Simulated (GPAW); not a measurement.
# The P K absorption edge of CaCd₂P₂

CaCd₂P₂ in the trigonal space group P3̄m1, with a = 4.277 Å and c = 7.031 Å. Nearest to the absorbing atom are four Cd at 2.62 to 2.79 Å and three Ca at 2.99 Å. GPAW gave the spectrum, with LDA and dipole transitions into the empty bands. One of the 15 atoms of the repeated cell carries a full core hole. The lines are broadened by a Gaussian of 0.9 eV full width that widens to 3.5 eV at 25 eV.

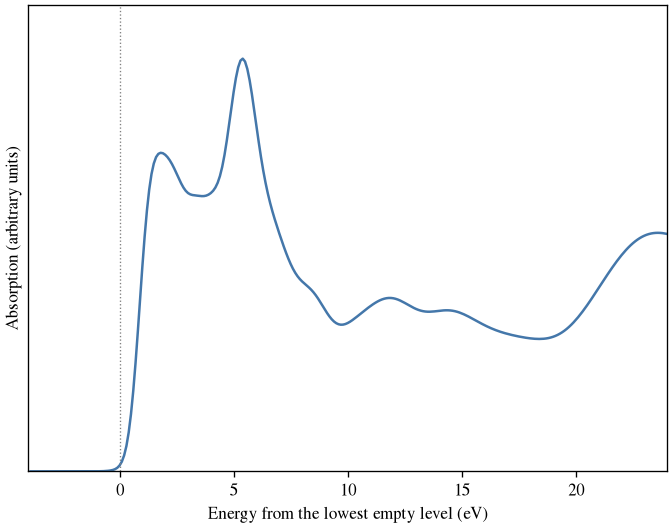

**At what energy does the absorption peak in the range shown?** 5.4 eV above the lowest empty level.

**At what energy does the curve first reach half of its greatest height?** At about 1.0 eV.

**Where does the second highest maximum lie, and how high is it beside the highest?** At 1.8 eV, with 77 % of the height.

**Which states does this edge probe?** Since the electron starts in a 1s level, only empty states of p character at the P atom show.

Only 7.4 Å part a hole from its images, so a larger cell could change the shape somewhat.

Values given without a source come from calculations.

Run times and hardware (GPAW, LDA, CaCd2P2, cutoff 430 eV), all on 4 MPI ranks of Arm Neoverse V2, shared host:

| run | atoms | k-mesh | spectrum's k-mesh | empty bands | core hole | wall time |
| --- | --- | --- | --- | --- | --- | --- |
| SCF | 5 | 7×7×4 | – | – | – | 21 s |
| core-level spectrum | 15 | 3×3×3 | 4×4×4 | 201 | FCH | 10 min |
